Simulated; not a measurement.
## BiTeBr: geometry relaxation (part 2 of 2)

The same run, continued: BiTeBr (P3m1, 3 atoms in the cell); DFT PBEsol, scalar-relativistic, plane waves, PAW, no spin polarisation; cutoff 420 eV, 10×10×6 k-mesh, Gaussian smearing of 0.05 eV. The structure derives from a Materials Project entry.

Geometry of the input (Å; fractional positions):
```
4.3096  0.0000  0.0000
-2.1548  3.7322  0.0000
0.0000  0.0000  6.8078
Bi 0.0000  0.0000  0.0061
Br 0.6667  0.3333  0.7329
Te 0.3333  0.6667  0.2609
```

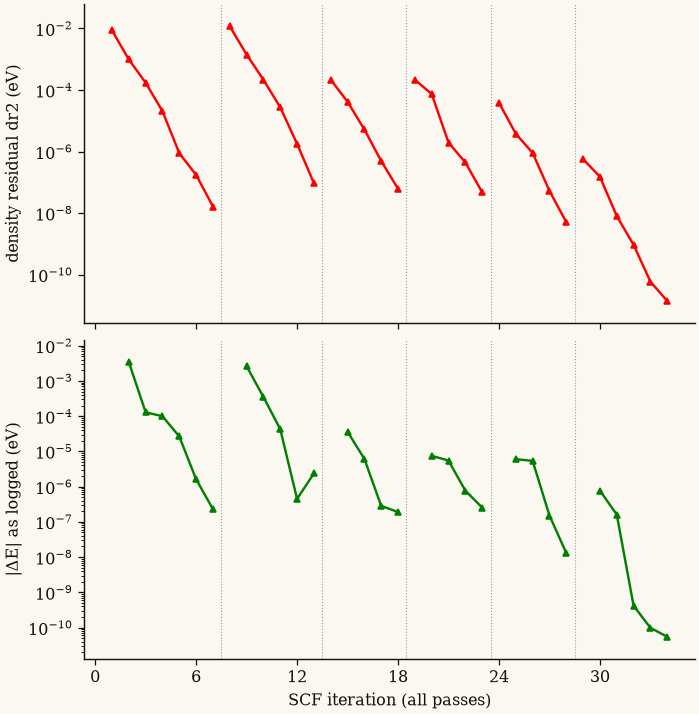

*Convergence of the self-consistent field: density residual dr2 and size of the energy change against the SCF iteration. The dotted lines part the SCF passes of the relaxation: geometry steps, rejected trials and re-solves on a re-selected basis.*

The 6 passes take 5 to 7 iterations each, 34 in all.

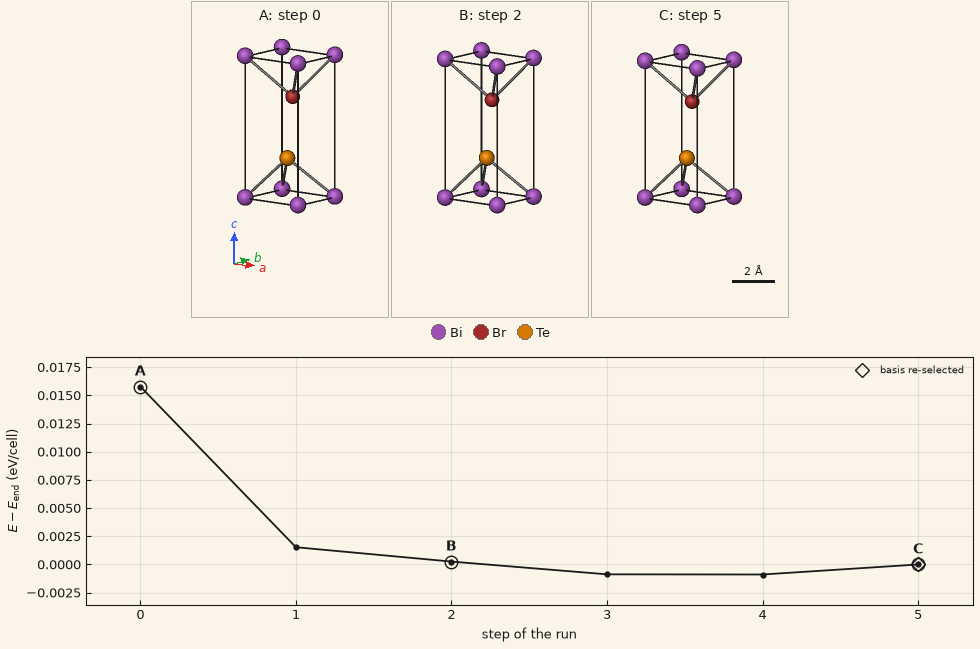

*Frames of the relaxation (ball-and-stick view of the cell of the calculation, seen at an oblique angle) above the curves, on which the letters mark them (the first geometry is step 0 here and step 1 in the log).*

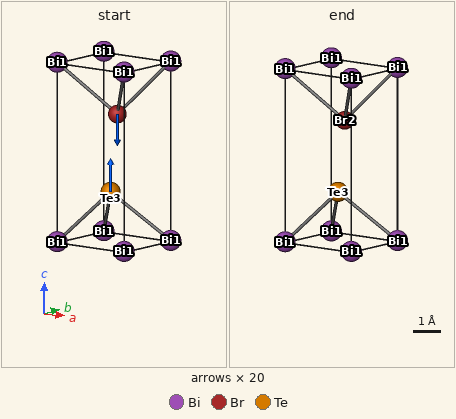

*Before (left) and after (right) the relaxation, at one scale (ball-and-stick view of the cell of the calculation, seen at an oblique angle). The blue arrows give the displacements (without the part carried along by the change of the cell), magnified 20 times.*

The atom that moves furthest relative to the cell is Te3 (0.064 Å). Largest moves by element: Te 0.064 Å, Br 0.061 Å, Bi 0.003 Å. Cell: a = b 4.310 → 4.262 Å (−1.1 %), c 6.808 → 6.570 Å (−3.5 %). Volume −5.6 %. Among the contacts that change: Bi1–Br2 3.107 → 3.080 Å, Bi1–Te3 3.033 → 3.014 Å. The space group stays P3m1 (No. 156). The energy falls by 16.7 meV per cell of the calculation in 4 geometry steps. Largest force component: 0.12 eV/Å at the start, 0.0021 eV/Å at the end. Pressure: −1.08 GPa at the start and 0.00 GPa at the end. A last SCF at the same geometry on a re-selected plane-wave basis shifts the energy by +0.9 meV per cell of the calculation. (Atoms are counted from 1 in the order of the input.)

```
basis re-selected at this cell: Δ(F+E_penalty+E_count) = +8.897e-4 eV, ΔP = +0.001 GPa vs the last step (what re-selecting the basis moved, of the pressure what is left beyond the Pulay correction that the steps carried, after the strain that the cell walked since its last selection, with what the two solves' SCF thresholds leave and, on support functions, any second-order correction that the steps lacked; it is no measure of the basis error at this ecutwfc). The dense FFT grid was sized anew with the basis: this SCF ran on 30×30×45 points, the steps before it on 30×30×48, so part of this shift can come from that change (see relax.cell in the input reference). This SCF's stress stands 6.12e-3 GPa from its target on what of the cell is left free (relax.cell.stress_tol is 4.00e-2 GPa) and its largest allowed force component is 2.14e-3 eV/Å (relax.f_tol is 1.00e-2 eV/Å): within both
SCF converged after 6 iterations
Free energy (F): -21881.401035 eV
Harris-Foulkes:  -21881.401035 eV  (|F-HF|=1.46e-11)
Internal energy: -21881.401035 eV  (E = F + TS)
E sigma→0 (E₀):  -21881.401035 eV
Fermi energy:    6.882982 eV
--- Per-component energies (eV) ---
  E_band       = -441.031440
  E_kinetic    = 615.028664
  E_local      = -3614.683012  (includes V_loc(G=0)·N_el)
  E_nonlocal   = 326.269479
  E_hartree    = 1631.553085
  E_xc         = -535.194098
  E_vxc        = -351.987945  (∫ρ·V_xc dr)
  E_paw        = -17296.578639  (= ΣΔE_a)
  E_vpaw       = -678.764188  (= ΣTr[D̂ρ^β])
  E_aug_tail   = -0.000658  (compensation charges beyond the density's cutoff)
  E_ewald      = -3008.352694
  E_core_change = 0.556838  (= ΣΔE_core)
  E_smearing   = -0.000000  (= −TS)
  E_closure    = 0.000000  (closes the sum)
  Σ components = -21881.401035   (vs F -21881.401035, Δ=0.00e0)
--- Forces (eV/Å), atoms counted from 1 ---
  atom   1  Bi    -0.00000000     0.00000000     0.00214392
  atom   2  Br     0.00000000    -0.00000000    -0.00048061
  atom   3  Te    -0.00000000     0.00000000    -0.00166517
  max |Σ_I F_I| component: 1.86e-6 eV/Å
--- Stress (GPa, compression-positive) ---
       -0.003888       0.000000       0.000000
        0.000000      -0.003888      -0.000000
       -0.000000      -0.000000      -0.006121
  P = ⅓ Tr σ = -0.0046 GPa (-0.046 kbar)
--- Band table (eV; the first three rows and the last of 72) ---
  k-point 0: bands = ["-29.6604", "-29.6604", "-29.6488", "-29.6488", "-29.6430", "-16.2631", "-16.2631", "-16.2511", "-16.2458", "-16.2458", "-8.3069", "-5.7219", "-2.1693", "4.2564", "4.3616", "4.3616", "5.4387", "5.6687", "5.6687", "7.9251", "8.7109", "8.7109", "12.6448"]
  k-point 1: bands = ["-29.6604", "-29.6604", "-29.6488", "-29.6488", "-29.6430", "-16.2631", "-16.2631", "-16.2511", "-16.2458", "-16.2458", "-8.2966", "-5.7638", "-2.0959", "4.0236", "4.3547", "4.3547", "5.6880", "5.6997", "5.6997", "7.8263", "8.6446", "8.6446", "12.7088"]
  k-point 2: bands = ["-29.6604", "-29.6604", "-29.6488", "-29.6488", "-29.6430", "-16.2631", "-16.2631", "-16.2511", "-16.2459", "-16.2459", "-8.2753", "-5.8451", "-1.9481", "3.6740", "4.3412", "4.3412", "5.7637", "5.7637", "6.1068", "7.5931", "8.5136", "8.5136", "12.4141"]
  k-point 71: bands = ["-29.6597", "-29.6593", "-29.6491", "-29.6490", "-29.6420", "-16.2691", "-16.2618", "-16.2476", "-16.2445", "-16.2391", "-7.8500", "-4.2427", "-3.6271", "2.1435", "2.3748", "2.7455", "5.0213", "5.4121", "5.8017", "8.4237", "9.2904", "9.6968", "13.1068"]
--- Relaxed structure (5 steps of the walk, 5 accepted, 1 SCFs on fresh bases) ---
  F+E_penalty+E_count = -21881.40103487 eV   max|allowed force component| = 2.145e-3 eV/Å   (the final SCF, on the basis selected at the relaxed cell)
  cell:  # Å, volume = 103.3454 Å³
    - [4.2616867158715745, 1.1103376201053167e-32, -1.4666250186439596e-17]
    - [-2.1308433579357873, 3.6907289589154577, 9.824524733623497e-19]
    - [-2.316779343170231e-17, -1.1583896715851097e-17, 6.570484592299022]
  atoms:
    - { symbol: Bi, position: [-6.934236360134583e-20, -3.106666002682627e-20, 0.005687724542269672] }
    - { symbol: Br, position: [0.6666666666666666, 0.33333333333333337, 0.7235962728551761] }
    - { symbol: Te, position: [0.33333333333333337, 0.6666666666666667, 0.27071600260255424] }
```

Trajectory as extended XYZ (Å, eV, eV/Å), 6 frames, from step=1 to step=6
```
3
Lattice="4.3096 0.0000 0.0000 -2.1548 3.7322 0.0000 0.0000 0.0000 6.8078" Properties=species:S:1:pos:R:3:forces:R:3 step=1 energy=-21881.38525 pressure_GPa=-1.08
Bi    0.0000    0.0000    0.0419    0.0000   0.0000  -0.0401
Br    2.1548    1.2441    4.9896    0.0000   0.0000   0.1157
Te    0.0000    2.4882    1.7764    0.0000   0.0000  -0.0756
3
Lattice="4.2447 0.0000 0.0000 -2.1223 3.6760 0.0000 0.0000 0.0000 6.7112" Properties=species:S:1:pos:R:3:forces:R:3 step=2 energy=-21881.39951 pressure_GPa=0.08
Bi    0.0000    0.0000    0.0376    0.0000   0.0000  -0.0328
Br    2.1223    1.2253    4.8894    0.0000   0.0000  -0.0101
Te    0.0000    2.4507    1.7843    0.0000   0.0000   0.0428
3
Lattice="4.2477 0.0000 0.0000 -2.1238 3.6786 0.0000 0.0000 0.0000 6.6619" Properties=species:S:1:pos:R:3:forces:R:3 step=3 energy=-21881.40078 pressure_GPa=-0.00
Bi    0.0000    0.0000    0.0346    0.0000   0.0000   0.0323
Br    2.1238    1.2262    4.8396    0.0000   0.0000  -0.0111
Te    0.0000    2.4524    1.7877    0.0000   0.0000  -0.0211
3
Lattice="4.2617 0.0000 0.0000 -2.1309 3.6908 0.0000 0.0000 0.0000 6.5620" Properties=species:S:1:pos:R:3:forces:R:3 step=4 energy=-21881.40191 pressure_GPa=0.03
Bi    0.0000    0.0000    0.0359    0.0000   0.0000   0.0180
Br    2.1309    1.2303    4.7483    0.0000   0.0000  -0.0120
Te    0.0000    2.4605    1.7778    0.0000   0.0000  -0.0060
3
Lattice="4.2617 0.0000 0.0000 -2.1308 3.6907 0.0000 0.0000 0.0000 6.5705" Properties=species:S:1:pos:R:3:forces:R:3 step=5 energy=-21881.40192 pressure_GPa=-0.01
Bi    0.0000    0.0000    0.0374    0.0000   0.0000   0.0022
Br    2.1308    1.2302    4.7544    0.0000   0.0000  -0.0005
Te    0.0000    2.4605    1.7787    0.0000   0.0000  -0.0018
3
Lattice="4.2617 0.0000 0.0000 -2.1308 3.6907 0.0000 0.0000 0.0000 6.5705" Properties=species:S:1:pos:R:3:forces:R:3 step=6 energy=-21881.40103 pressure_GPa=-0.00
Bi    0.0000    0.0000    0.0374    0.0000   0.0000   0.0021
Br    2.1308    1.2302    4.7544    0.0000   0.0000  -0.0005
Te    0.0000    2.4605    1.7787    0.0000   0.0000  -0.0017
```

Summary

| quantity | value |
| --- | --- |
| outcome | converged |
| space group (tolerance 0.01 Å) | P3m1 (156) |
| electrons treated | 38 |
| free energy | −21881.4010 eV |
| Fermi energy | 6.883 eV |
| gap on the k-point mesh | 1.11 eV |
| pressure | 0.00 GPa |
| final volume | 103.35 Å³ |
| largest force (length of the vector) at the end | 0.002 eV/Å |
| final cell | a = 4.262 Å, b = 4.262 Å, c = 6.570 Å, α = 90.00°, β = 90.00°, γ = 120.00° |
| wall time | 29 s (CPU time 3.5 min) |
| peak memory | 0.59 GiB |

Notes

Spin–orbit coupling is left out, which matters for Bi.

Hardware used: 8 threads of Arm Neoverse N1. The host was shared, and the program was a development build.
